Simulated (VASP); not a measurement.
# The band structure of CdS, by element

Greenockite (CdS) (space group P6₃mc, No. 186), a = 4.150 Å and c = 6.737 Å. Calculated in VASP with the r²SCAN functional (a plane-wave cutoff of 350 eV and 6 × 6 × 4 k-points). The size of the dots shows how much of each state lies on each element, as shares of the weight projected on atoms.

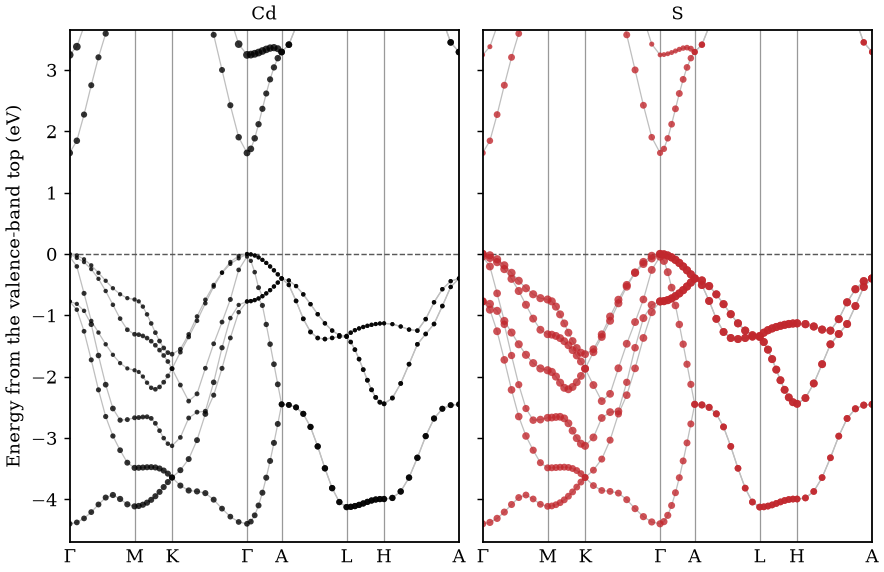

At the valence-band top, at Γ, 79 % of the weight lies on S and 21 % on Cd. At the conduction-band bottom, at Γ, 55 % of the weight lies on Cd and 45 % on S. Both band edges lie at Γ on this path. The smallest gap on the path, 1.65 eV, is a vertical one to within 0.01 eV. Spin–orbit coupling isn't included.

Cost of the run (VASP, SCF and bands, r2SCAN, CdS, 4 atoms, k-mesh 6×6×4, cutoff 350 eV): 2.4 min of wall time on 4 MPI ranks of AMD EPYC 7R43 (Zen 3), shared host.
